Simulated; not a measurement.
# PbF4: further runs on the relaxed cell, part 2 of 2

This session takes PbF4 and sets out to repeat the electronic structure at other levels of theory.

DFT PBE+D3(BJ), scalar-relativistic, plane waves, PAW. Earlier steps stand in the parts before. Steps at another level of theory say so in their titles or inputs.

### 4 Levels beside the edges (PBE+D3(BJ) with spin-orbit coupling)

Contents of input.yaml:

```yaml
crystal:
  lattice:
    - [-2.1766824562, 2.1766824562, 4.1079669112]
    - [2.1766824562, -2.1766824562, 4.1079669112]
    - [2.1766824562, 2.1766824562, -4.1079669112]
  atoms:
    - { symbol: Pb, position: [0.0, 0.0, 0.0] }
    - { symbol: F, position: [0.242300139, 0.242300139, 0.0] }
    - { symbol: F, position: [0.757699861, 0.757699861, 0.0] }
    - { symbol: F, position: [0.5, 0.0, 0.5] }
    - { symbol: F, position: [0.0, 0.5, 0.5] }
basis:
  ecutwfc: 420
kpoints:
  mp_grid: { grid: [10, 10, 10] }
hamiltonian:
  xc: pbe
  dispersion: d3bj
scf:
  occupations: { method: gaussian, width: 0.02 }
output:
  forces: false
  stress: false
  eigenvalues: true
  eigenstates:
    kpoints:
      - [0.0, 0.0, 0.5]
      - [-0.006928595, 0.006928595, 0.506928595]
      - [0.006928595, -0.006928595, 0.493071405]
      - [0.006928595, -0.006928595, 0.506928595]
      - [-0.006928595, 0.006928595, 0.493071405]
      - [0.013076065, 0.013076065, 0.486923935]
      - [-0.013076065, -0.013076065, 0.513076065]
      - [0.0, 0.0, 0.509798514]
      - [0.0, 0.0, 0.490201486]
      - [0.004346917, 0.014145431, 0.495653083]
      - [-0.004346917, -0.014145431, 0.504346917]
      - [0.014145431, 0.004346917, 0.495653083]
      - [-0.014145431, -0.004346917, 0.504346917]
      - [0.00754947, 0.00754947, 0.500450983]
      - [-0.00754947, -0.00754947, 0.499549017]
      - [0.0, 0.0, 0.0]
      - [-0.006928595, 0.006928595, 0.006928595]
      - [0.006928595, -0.006928595, -0.006928595]
      - [0.006928595, -0.006928595, 0.006928595]
      - [-0.006928595, 0.006928595, -0.006928595]
      - [0.013076065, 0.013076065, -0.013076065]
      - [-0.013076065, -0.013076065, 0.013076065]
      - [0.0, 0.0, 0.009798514]
      - [0.0, 0.0, -0.009798514]
      - [0.004346917, 0.014145431, -0.004346917]
      - [-0.004346917, -0.014145431, 0.004346917]
      - [0.014145431, 0.004346917, -0.004346917]
      - [-0.014145431, -0.004346917, 0.004346917]
      - [0.00754947, 0.00754947, 0.000450983]
      - [-0.00754947, -0.00754947, -0.000450983]
    e_range: [-3.512603, 3.512603]
magnetization:
  noncollinear: true
  spin_orbit: true
checkpoint:
  read: start.run
  write: ck
  compress: false
  write_wavefunctions: false
  write_every: 100000
```

Run with:

```console
$ dft run input.yaml --threads 2 --pin off --max-ram 5120MiB --backend cpu --events-out ev --progress --plain --runs-dir out
```

The program printed:

```text
Warning: checkpoint.read: basis.xc_grid differs: saved 2, current 1 (points along each axis for each point of the dense box; where the key is left out runs that use forces, runs that use the stress, dielectric runs by a finite field, finite-displacement phonons, runs of phonons.displacement_patterns under a GGA or a meta-GGA, phonons by method: dfpt, dielectric runs by the response, runs on support functions, runs on PAW files under a meta-GGA or a hybrid on one, runs at kind: all_electron or under a hybrid on a GGA, runs under a text's formulas of a gradient, and runs on PAW files that evaluate rPW86 or Becke's exchange or LYP's correlation can take a finer level, which can go by the root key accuracy; a number is taken as typed: the saved number, typed, holds this deck to the state's level, where the deck is accepted there); the SCF iterates at this deck's level from the saved density; a trajectory continued from that state goes on on another energy surface; basis.xc_grid: 2, typed and accepted, keeps it on the saved one
Warning: RAYON_NUM_THREADS=2 ignored (pool sized by the plan → 2); use --threads N
Engine: dft, x86_64-unknown-linux-gnu
Pseudopotentials: kind: paw_fr
Pseudopotential: Pb, paw_fr, valence charge 14, recommended cutoff 420 eV (normal), Pb.paw#standard-fr
Pseudopotential: F, paw_fr, valence charge 7, recommended cutoff 420 eV (normal), F.paw#standard-fr
Functional definition: PBE
  parameter kappa = 0.804
  parameter beta = 0.06672455060314922
  exchange = pbe_x(kappa = kappa, mu = beta*pi^2/3)
  correlation = pbe_c(beta = beta)
non-collinear run that drives no moment, with spin-orbit: no starting moment large enough to seed its density (crystal.atoms[].spin), no starting occupations that ask for one, no magnetisation constraint and no magnetic field, so the semilocal B_xc is pinned to zero
Crystal: 5 atoms, lattice volume = 77.853 Å³
Basis set: ecut = 420 eV, 1541 PW (Γ)
Bands: 52, of which v1, the nominal top of the filled ones, is band 42 counted from 1 (41 counted from 0)
Symmetry: 16 space group operations + 16 with time reversal
Magnetic group: BNS 139.532 (UNI 1192), of the structure as read, at distance tolerance 4.3e-5 Å
k-points: 102 of 1000
Projection manifold: j_resolved (fully-relativistic pseudo-atomic orbitals)
Non-local potential: Pb, projectors of the file, l = 0: 2, l = 1: 4, l = 2: 4, l = 3: 4
Non-local potential: F, projectors of the file, l = 0: 2, l = 1: 4, l = 2: 2
PAW form: soft (Blöchl's): semilocal exchange-correlation on the pseudo side does not see the compensation charge
PAW one-centre angular grid: Pb, 590 points (default); XC on 96 Gauss nodes
PAW one-centre angular grid: F, 110 points (default); XC on 64 Gauss nodes
Initial density: read from a saved state, or passed on in memory by an earlier SCF of this step, an earlier step, the calling program or the single point that the run made first
Initial wavefunctions: pseudopotential atomic-orbital guess
Functional: x = pbe(κ = 0.804, μ = 0.2195149727645171), c = pbe(β = 0.06672455060314922)
iter 1 solved again at ethr=4.12e-8 eV; its pass at ethr=3.10e-3 eV (dr2=1.73e-5 eV) is discarded
SCF iter   1: F=—  HF=-15176.841197 eV  |F-HF|=—  |Δ(HF+E_count)|=         —  Δρ=7.69e-6  dr2=2.21e-8  dr2_m=0.00e0 (ungated)  ethr=4.12e-8  |M|=0.00e0 ∫|m|=0.00e0 μB  |m|>n=0.0e0 m-floor=0.0e0 τ_xc=0.0e0  β_m=0.30  ⟨swp⟩=4.7  Hψ=24412  notcnv=0
preconditioner: auto → none  [insulator: Δε(μ)=2.013 eV  Ē_g=17.671 eV  σ=0.020 eV  W_gap=1.00  n_scr=14 (ndim 8)  ℏωp=27.3 eV  f_vac=0.181  D(μ)=0.00/eV (n_scr^D=0)  ε∞_Penn≈3.4]
SCF iter   2: F=-15176.841197 eV  HF=-15176.841197 eV  |F-HF|=1.19e-8  |Δ(HF+E_count)|=   1.04e-7  Δρ=5.38e-6  dr2=9.97e-9  dr2_m=0.00e0 (ungated)  ethr=5.26e-11  |M|=0.00e0 ∫|m|=0.00e0 μB  |m|>n=0.0e0 m-floor=0.0e0 τ_xc=0.0e0  ⟨swp⟩=7.1  Hψ=9119  notcnv=0
SCF 1 converged in 2 iterations: F = -15176.841197 eV  dr2 = 9.97e-9
NSCF: frozen V_eff on 30 k-points
SCF converged after 2 iterations
Magnetization: |M| = 0.0000 μB,  M = (+0.0000, +0.0000, +0.0000) μB
Absolute magnetization: 0.0000 μB (∫|m|)
  site 0: m = (+0.0000, +0.0000, +0.0000) μB, |m| = 0.0000 μB  (R = 0.82 Å)
  site 1: m = (+0.0000, +0.0000, +0.0000) μB, |m| = 0.0000 μB  (R = 0.82 Å)
  site 2: m = (+0.0000, +0.0000, +0.0000) μB, |m| = 0.0000 μB  (R = 0.82 Å)
  site 3: m = (+0.0000, +0.0000, +0.0000) μB, |m| = 0.0000 μB  (R = 0.90 Å)
  site 4: m = (+0.0000, +0.0000, +0.0000) μB, |m| = 0.0000 μB  (R = 0.90 Å)
Free energy (F): -15176.841197 eV
Harris-Foulkes:  -15176.841197 eV  (|F-HF|=1.19e-8)
Internal energy: -15176.841197 eV  (E = F + TS)
E sigma→0 (E₀):  -15176.841197 eV
Fermi energy:    1.986620 eV
--- Per-component energies (eV) ---
  E_band       = -295.774767
  E_kinetic    = 1112.301291
  E_local      = -3795.085917  (includes V_loc(G=0)·N_el)
  E_nonlocal   = 650.325947
  E_hartree    = 1444.178117
  E_xc         = -531.967184
  E_vxc        = -532.032457  (∫ρ·V_xc dr)
  E_paw        = -11260.108014  (= ΣΔE_a)
  E_vpaw       = -619.649325  (= ΣTr[D̂ρ^β])
  E_aug_tail   = 0.008106  (compensation charges beyond the density's cutoff)
  E_ewald      = -2795.987029
  E_disp       = -0.506513  (pairwise vdW)
  E_smearing   = -0.000000  (= −TS)
  E_closure    = 0.000000  (closes the sum)
  Σ components = -15176.841197   (vs F -15176.841197, Δ=0.00e0)
--- Band table (eV; the first three rows and the last of 102) ---
  k-point 0: bands = ["-19.6854", "-19.6854", "-19.4493", "-19.4493", "-19.3455", "-19.3455", "-18.7236", "-18.7236", "-14.1964", "-14.1964", "-14.1573", "-14.1573", "-11.8784", "-11.8784", "-11.5169", "-11.5169", "-11.4408", "-11.4408", "-2.9725", "-2.9725", "-2.8138", "-2.8138", "-2.5750", "-2.5750", "-1.9181", "-1.9181", "-0.0614", "-0.0614", "-0.0478", "-0.0478", "0.0067", "0.0067", "0.1706", "0.1706", "0.2302", "0.2302", "0.3092", "0.3092", "0.7546", "0.7546", "0.8013", "0.8013", "2.9929", "2.9929", "11.5348", "11.5348", "11.9919", "11.9919", "13.3365", "13.3365", "14.1641", "14.1641"]
  k-point 1: bands = ["-19.6527", "-19.6527", "-19.4276", "-19.4276", "-19.3367", "-19.3367", "-18.7317", "-18.7317", "-14.2295", "-14.2295", "-14.1683", "-14.1683", "-11.8822", "-11.8822", "-11.5442", "-11.5442", "-11.5291", "-11.5291", "-3.8810", "-3.8810", "-2.5708", "-2.5708", "-1.9080", "-1.9080", "-1.6113", "-1.6113", "-0.1588", "-0.1588", "-0.1127", "-0.1127", "-0.0087", "-0.0087", "0.2630", "0.2630", "0.2953", "0.2953", "0.3532", "0.3532", "0.6524", "0.6524", "0.7840", "0.7840", "3.2058", "3.2058", "11.2404", "11.2404", "12.1089", "12.1089", "13.2593", "13.2593", "13.9609", "13.9609"]
  k-point 2: bands = ["-19.5665", "-19.5665", "-19.3688", "-19.3688", "-19.3114", "-19.3114", "-18.7526", "-18.7526", "-14.3227", "-14.3227", "-14.1991", "-14.1991", "-11.8923", "-11.8923", "-11.7405", "-11.7405", "-11.6180", "-11.6180", "-4.8040", "-4.8040", "-2.0157", "-2.0157", "-1.6889", "-1.6889", "-0.6836", "-0.6836", "-0.3651", "-0.3651", "-0.2669", "-0.2669", "0.1057", "0.1057", "0.2550", "0.2550", "0.3903", "0.3903", "0.4499", "0.4499", "0.5360", "0.5360", "0.7838", "0.7838", "3.7962", "3.7962", "10.5839", "10.5839", "11.9189", "11.9189", "13.0991", "13.0991", "13.7958", "13.7958"]
  k-point 101: bands = ["-19.5773", "-19.5773", "-19.4532", "-19.4532", "-19.2849", "-19.2849", "-18.9030", "-18.9030", "-14.1946", "-14.1946", "-14.1551", "-14.1551", "-11.8706", "-11.8706", "-11.5196", "-11.5196", "-11.4394", "-11.4394", "-3.1502", "-3.1502", "-3.0729", "-3.0729", "-2.6976", "-2.6976", "-1.2518", "-1.2518", "-0.3775", "-0.3775", "-0.2243", "-0.2243", "-0.1947", "-0.1947", "0.1126", "0.1126", "0.3723", "0.3723", "0.3927", "0.3927", "0.8616", "0.8616", "0.9197", "0.9197", "3.6739", "3.6739", "10.6084", "10.6084", "12.3341", "12.3341", "13.5435", "13.5435", "13.6171", "13.6171"]
```

Run time: 27 s. Hardware: 2 threads of an x86-64 CPU, shared host; peak memory 0.88 GiB.

The search puts the valence top at k = (0.000, 0.000, 0.500) and the conduction bottom at (0.000, 0.000, 0.000), 2.01 eV apart.

Curvature masses (electron masses; step 0.02 1/Å; n/a where the band is flat or the point is no extremum):

| carrier | band | x | y | z | [110] | [101] | [011] | [111] |
| --- | --- | --- | --- | --- | --- | --- | --- | --- |
| hole | 42 spinor | 2.14 | 2.14 | 5.12 | 1.40 | 2.97 | 2.97 | 1.67 |
| hole | 41 spinor | 2.14 | 2.14 | 5.12 | 1.40 | 2.97 | 2.97 | 1.67 |
| electron | 43 spinor | 0.72 | 0.72 | 0.84 | 0.72 | 0.78 | 0.78 | 0.76 |
| electron | 44 spinor | 0.72 | 0.72 | 0.84 | 0.72 | 0.78 | 0.78 | 0.76 |

### 5 The levels side by side

```
                              level  gap (eV)  pressure (GPa)  CPU time  against the first
                         PBE+D3(BJ)      1.98             0.0      65 s                × 1
PBE+D3(BJ) with spin-orbit coupling      2.01            -0.2      96 s              × 1.5
```

All at the geometry relaxed with the first. The spin-orbit run may use another mesh or path, so its gap and time are not quite like for like.

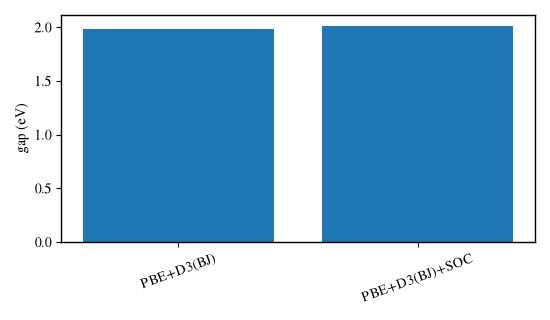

The gap at each level.

### 6 Results

The summary covers parts 1 to 2.

```
                                                                           quantity                                         value
                                          gap (PBE+D3(BJ) with spin-orbit coupling)                 2.01 eV, indirect on the path
                            gap over the zone (PBE+D3(BJ) with spin-orbit coupling)                             2.01 eV, indirect
valence top, conduction bottom (fractional k) (PBE+D3(BJ) with spin-orbit coupling)  (0.000, 0.000, 0.500), (0.000, 0.000, 0.000)
                                  hole masses (PBE+D3(BJ) with spin-orbit coupling)  1.40 to 5.12 m0 along the directions sampled
                              electron masses (PBE+D3(BJ) with spin-orbit coupling)  0.72 to 0.84 m0 along the directions sampled
```

What this shows: The gap runs from 1.98 eV with PBE+D3(BJ) to 2.01 eV with PBE+D3(BJ) with spin-orbit coupling. Spin-orbit coupling moves it by +0.03 eV.
